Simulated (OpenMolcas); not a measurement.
**Rh⁴⁺ among point charges: CASSCF and CASPT2 levels and susceptibility**

How does a field of 4 point charges split the states of Rh⁴⁺, and what χT follows?

The numbers are computed with OpenMolcas 26.06 (state-averaged CASSCF and CASPT2, spin-orbit coupling by RASSI with atomic mean-field integrals), except any that are marked as measured or tabulated.

## Step 1: The system

| Quantity | Value |
| --- | --- |
| Species | Rh⁴⁺ (rhodium, Z = 45, 41 electrons) |
| Basis | ANO-RCC-VDZP [6s5p3d1f], 43 functions |
| Scalar Hamiltonian | DKH2, point nucleus |
| Inactive shells | 1s 2s 2p 3s 3p 3d 4s 4p |
| Active space | 5 electrons in 5 orbitals (4d) |
| Some configurations of this space | 4d5 |
| Orbitals | optimised for each spin and parity, averaged over all roots |

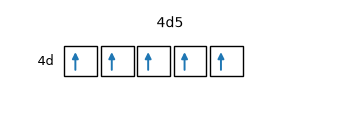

The shells outside the core, filled by Hund's rule for the drawing.

The ion sits among 4 point charges of -1 e arranged as a tetrahedron (Td), 2.12 Å from the ion.

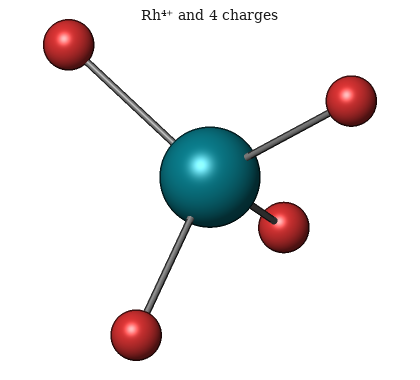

The ion and the point charges (red).

The work runs as a chain of OpenMolcas steps in one folder; each step below is one input file. Labels, J, g values, rates, χT and fits are worked out afterwards by a script from the matrices that RASSI stores.

## Step 2: Basis and integrals

a.inp

```
&GATEWAY
Coord
1

Rh 0.0 0.0 0.0
Basis=ANO-RCC-VDZP
Group=NoSym
NoMove
AngMom=0.0 0.0 0.0
AMFI
XField
4 Angstrom 0
1.223983 1.223983 1.223983 -1.000000
1.223983 -1.223983 -1.223983 -1.000000
-1.223983 1.223983 -1.223983 -1.000000
-1.223983 -1.223983 1.223983 -1.000000
&SEWARD
```

On the command line:

```bash
> OMP_NUM_THREADS=1 MOLCAS_MEM=1689 MOLCAS_PROJECT=a pymolcas a.inp > a.log
```

What it wrote:

```text
Basis set label: RH.ANO-RCC...6S5P3D1F.

      Electronic valence basis set:
      ------------------
      Associated Effective Charge  45.000000 au
      Associated Actual Charge     45.000000 au
      Nuclear Model: Point charge

      Shell  nPrim  nBasis  Cartesian Spherical Contaminant
         s      21       6        X
         p      18       5        X
         d      13       3                 X
         f       6       1                 X
                  Relativistic Douglas-Kroll-Hess integrals:
                    - DKH order of Hamiltonian: 2
                    - DKH order of Properties : 0
                  Atomic mean-field integrals
```

## Step 3: Reference wave functions, sextets, 1 root

a.inp

```
&RASSCF
FileOrb=start.orb
Symmetry=1
Spin=6
nActEl=5 0 0
Inactive=18
Ras2=5
CIRoot=1 1 1
SDav=1
CIMx=300
Iter=120 100
PrWF=0.3
OrbListing=Nothing
MaxOrb=0
>>> COPY $Project.JobIph JOB001
```

start.orb holds the contracted functions of the basis, ordered by shell, or the orbitals of the step before.

What it wrote:

```text
Wave function specifications:
      -----------------------------

      Number of closed shell electrons          36
      Number of electrons in active shells       5
      Max number of holes in RAS1 space          0
      Max nr of electrons in RAS3 space          0
      Number of inactive orbitals               18
      Number of active orbitals                  5
      Number of secondary orbitals              20
      Spin quantum number                      2.5
      State symmetry                             1
Orbital specifications:
      -----------------------

      Symmetry species                           1
                                                 a
      Frozen orbitals                            0
      Inactive orbitals                         18
      Active orbitals                            5
      RAS1 orbitals                              0
      RAS2 orbitals                              5
      RAS3 orbitals                              0
      Secondary orbitals                        20
      Deleted orbitals                           0
      Number of basis functions                 43
      Number of CSFs                             1
      Number of root(s) required                 1
      Iter CI   SX   CI       RASSCF       Energy    max ROT     max BLB   max BLB  Level Ln srch  Step   QN
          iter iter root      energy       change     param      element    value   shift minimum  type update
 Nr of preliminary CI iterations:   1
      Total energies have been shifted. Add                -4000.00 au
        1   1    7    1  -780.42371664    0.00E+00   2.11E-01*  19  32 1  4.46E-01*  0.00   0.00    SX    NO
        2   1    6    1  -780.94373769   -5.20E-01*  1.85E-02   17  30 1  1.67E-01*  0.00   0.00    SX    NO
        3   1    6    1  -780.95633066   -1.26E-02*  1.04E-02    9  31 1  1.54E-02*  0.00   0.00    SX    NO
        4   1    5    1  -780.95696083   -6.30E-04*  3.23E-03   17  30 1  9.76E-03*  0.00   0.00    SX    NO
        5   1    5    1  -780.95704031   -7.95E-05*  9.66E-04   18  31 1 -3.14E-03*  0.00   0.73    QN   YES
        6   1    4    1  -780.95705386   -1.35E-05*  1.56E-05   18  31 1  2.83E-05   0.00   1.01    QN   YES
        7   1    3    1  -780.95705387   -3.68E-09   2.19E-06   18  31 1  5.51E-06   0.00   1.12    QN   YES
      Convergence after  7 iterations
        8   1    3    1  -780.95705387   -8.19E-11   2.19E-06   18  19 1  8.42E-07   0.00   1.12    QN   YES
      Natural orbitals and occupation numbers for root  1
      sym 1:   1.000000   1.000000   1.000000   1.000000   1.000000
::    RASSCF root number  1 Total energy:  -4780.95705387
```

## Step 4: Reference wave functions, quartets, 24 roots

a.inp

```
&RASSCF
FileOrb=start.orb
Symmetry=1
Spin=4
nActEl=5 0 0
Inactive=18
Ras2=5
CIRoot=24 24 1
SDav=24
CIMx=300
Iter=120 100
PrWF=0.3
OrbListing=Nothing
MaxOrb=0
>>> COPY $Project.JobIph JOB002
```

What it wrote, shortened:

```text
[...]
      Number of active orbitals                  5
[...]
      Spin quantum number                      1.5
[...]
      Active orbitals                            5
[...]
      Number of CSFs                            24
      Number of root(s) required                24
[...]
      Convergence after  7 iterations
[...]
      Natural orbitals and occupation numbers for root  1
      sym 1:   0.992596   0.907287   1.266220   0.741886   1.092011
      Natural orbitals and occupation numbers for root  2
      sym 1:   0.866413   0.776304   1.132274   0.998873   1.226136
      Natural orbitals and occupation numbers for root  3
      sym 1:   0.726255   0.920083   1.080506   0.995464   1.277693
::    RASSCF root number  1 Total energy:  -4780.81965142
::    RASSCF root number  2 Total energy:  -4780.81965142
::    RASSCF root number  3 Total energy:  -4780.81965142
[...]
::    RASSCF root number 21 Total energy:  -4780.72700267
::    RASSCF root number 22 Total energy:  -4780.72693189
::    RASSCF root number 23 Total energy:  -4780.72693189
::    RASSCF root number 24 Total energy:  -4780.72693189
```

## Step 5: CASSCF: doublets, 75 roots

a.inp

```
&RASSCF
FileOrb=start.orb
Symmetry=1
Spin=2
nActEl=5 0 0
Inactive=18
Ras2=5
CIRoot=75 75 1
SDav=75
CIMx=300
Iter=120 100
PrWF=0.3
OrbListing=Nothing
MaxOrb=0
>>> COPY $Project.JobIph JOB003
```

What it wrote, shortened:

```text
[...]
      Number of active orbitals                  5
[...]
      Spin quantum number                      0.5
[...]
      Active orbitals                            5
[...]
      Number of CSFs                            75
      Number of root(s) required                75
[...]
      Convergence after  7 iterations
[...]
      Natural orbitals and occupation numbers for root  1
      sym 1:   0.795926   0.785296   0.985259   1.209629   1.223890
      Natural orbitals and occupation numbers for root  2
      sym 1:   0.974204   0.797290   0.801775   1.228892   1.197839
      Natural orbitals and occupation numbers for root  3
      sym 1:   1.224469   0.989609   0.784653   0.790376   1.210893
::    RASSCF root number  1 Total energy:  -4780.75985169
::    RASSCF root number  2 Total energy:  -4780.75985169
::    RASSCF root number  3 Total energy:  -4780.75985169
[...]
::    RASSCF root number 27 Total energy:  -4780.71355451
::    RASSCF root number 28 Total energy:  -4780.71355451
::    RASSCF root number 29 Total energy:  -4780.71326803
::    RASSCF root number 30 Total energy:  -4780.71326803
```

## Step 6: State interaction with spin-orbit coupling

a.inp

```
&RASSI
NrOfJobIphs=3 1 24 75
1
1 2 3 4 5 6 7 8 9 10 11 12 13 14 15 16 17 18 19 20 21 22 23 24
1 2 3 4 5 6 7 8 9 10 11 12 13 14 15 16 17 18 19 20 21 22 23 24 25 26 27
28 29 30 31 32 33 34 35 36 37 38 39 40 41 42 43 44 45 46 47 48 49 50 51
52 53 54 55 56 57 58 59 60 61 62 63 64 65 66 67 68 69 70 71 72 73 74 75
IphNames
JOB001
JOB002
JOB003
EJob
SpinOrbit
DIPRint=1.0
SOCoupling=1000.0
Subsets=2
Property=9
'ANGMOM' 1 'ANGMOM' 2 'ANGMOM' 3 'MLTPL  1' 1 'MLTPL  1' 2 'MLTPL  1' 3
'AMFI' 1 'AMFI' 2 'AMFI' 3
SOProperty=3
'ANGMOM' 1 'ANGMOM' 2 'ANGMOM' 3
```

What it wrote, shortened:

```text
SPIN-FREE ENERGIES:
  (Shifted by EMIN (a.u.) =      -4780.9570538654)
 SF State       Relative EMIN(au)   Rel lowest level(eV)    D:o, cm**(-1)      L_eff
     1             0.0000000000        0.0000000000              0.0000         0.0
     2             0.1374024410        3.7389108923          30156.3501         3.9
     3             0.1374024410        3.7389108923          30156.3501         3.9
     4             0.1374024410        3.7389108923          30156.3501         3.9
     5             0.1382688539        3.7624871889          30346.5057         4.0
     6             0.1382802322        3.7627968092          30349.0030         4.0
     7             0.1382802322        3.7627968092          30349.0030         4.0
     8             0.1382802322        3.7627968092          30349.0030         4.0
     9             0.1383504337        3.7647070885          30364.4104         4.0
    10             0.1383504337        3.7647070885          30364.4104         4.0
[...]
Eigenvalues of complex Hamiltonian:
   -----------------------------------
  (Shifted by EMIN (a.u.) =      -4780.9570538654)
 SO State       Relative EMIN(au)   Rel lowest level(eV)    D:o, cm**(-1)     J-value
     1            -0.0017118758        0.0000000000              0.0000         1.9
     2            -0.0017118758        0.0000000000              0.0000         2.0
     3            -0.0017118758        0.0000000000              0.0000         2.3
     4            -0.0017118758        0.0000000000              0.0000         1.7
     5            -0.0017117426        0.0000036233              0.0292         2.0
     6            -0.0017117426        0.0000036233              0.0292         2.0
     7             0.1338223209        3.6880733740          29746.3178         2.6
     8             0.1338223209        3.6880733740          29746.3178         1.7
     9             0.1338223209        3.6880733740          29746.3178         2.0
    10             0.1338223209        3.6880733740          29746.3178         2.2
    11             0.1349701146        3.7193064336          29998.2295         2.0
[...]
```

Time for these steps: 20 s (1 thread, shared host).

States without spin-orbit coupling:

```csv
state,degeneracy,E (cm-1),free-ion L (%)
6A1,1,0,S (100)
4T1,3,30156,G (96)
4A1,1,30347,G (100)
4T2,3,30349,G (100)
4E,2,30364,G (100)
4T1,3,35646,P (97)
4T2,3,37308,D (100)
4E,2,37338,D (100)
2T2,3,43281,I (97)
2T1,3,43383,I (99)
2A2,1,43391,I (98)
2T2,3,43475,I (99)
2A1,1,43495,I (100)
2E,2,43514,I (100)
2T2,3,48853,D (74)
2E,2,49458,D (97)
4A2,1,50303,F (100)
4T2,3,50490,F (99)
4T1,3,50506,F (100)
2T1,3,50521,F (98)
2A2,1,50684,F (98)
2T2,3,50996,F (72)
2T1,3,53442,H (91)
2E,2,53505,H (81)
```

With spin-orbit coupling:

| E (cm-1) | Degeneracy | Label | 2S+1 | g |
| --- | --- | --- | --- | --- |
| 0.0 | 6 |  | 6 |  |
| 29746 | 4 | Γ8 | 4 |  |
| 29998 | 2 | Γ7 | 4 | 1.35 1.35 1.35 |
| 30095 | 2 | Γ6 | 4 | 0.10 0.10 0.10 |
| 30146 | 4 | Γ8 | 4 |  |
| 30194 | 2 | Γ7 | 4 | 1.59 1.59 1.59 |
| 30304 | 4 | Γ8 | 4 |  |
| 30334 | 2 | Γ6 | 4 | 0.02 0.02 0.02 |
| 30340 | 4 | Γ8 | 4 |  |
| 30372 | 2 | Γ7 | 4 | 0.25 0.25 0.25 |
| 30419 | 2 | Γ6 | 4 | 2.56 2.56 2.56 |
| 30419 | 4 | Γ8 | 4 |  |
| 30538 | 4 | Γ8 | 4 |  |
| 33629 | 2 | Γ7 | 4 | 2.46 2.46 2.46 |
| 33723 | 4 | Γ8 | 4 |  |
| 34318 | 4 | Γ8 | 4 |  |
| 35206 | 2 | Γ6 | 4 | 2.15 2.15 2.15 |
| 36980 | 2 | Γ7 | 4 | 4.30 4.30 4.30 |
| 37207 | 4 | Γ8 | 4 |  |
| 37336 | 2 | Γ6 | 4 | 3.28 3.28 3.28 |
| 38279 | 2 | Γ6 | 4 | 0.49 0.49 0.49 |
| 38808 | 4 | Γ8 | 4 |  |
| 38825 | 2 | Γ7 | 4 | 2.44 2.44 2.44 |
| 38971 | 4 | Γ8 | 4 |  |

The table of states holds 24 of 43 computed; the rest, higher up, is left out. Principal g values are given for doublets only; a zero marks a field direction without first-order Zeeman splitting.

Powder χT (cm³ K/mol): 4.37 at 2 K, 4.37 at 5 K, 4.37 at 10 K, 4.37 at 20 K, 4.37 at 50 K, 4.37 at 100 K, 4.37 at 150 K, 4.37 at 200 K, 4.37 at 250 K, 4.37 at 300 K.

A ligand-field fit to the states below 45000 cm-1 gives 10Dq = -1128 cm-1, B = 1002 cm-1 and C = 4059 cm-1 (C/B = 4.05), with a deviation of 16 cm-1.

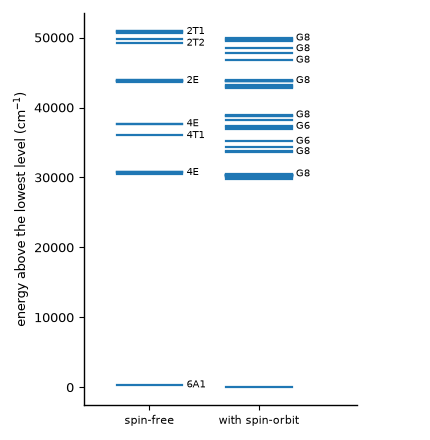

The states in the field without (left) and with (right) spin-orbit coupling.

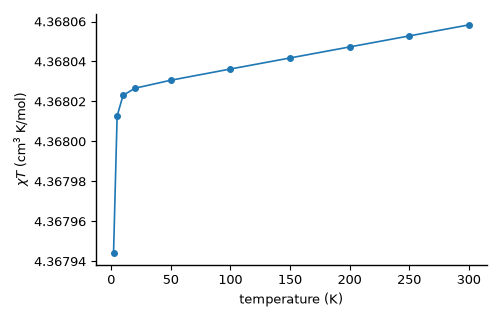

χT against temperature.

[end of part 1 of 2]

Of two timed runs behind this, the shorter needed 6.2 s of wall time and the longer 20 s, on one thread (processor not recorded).
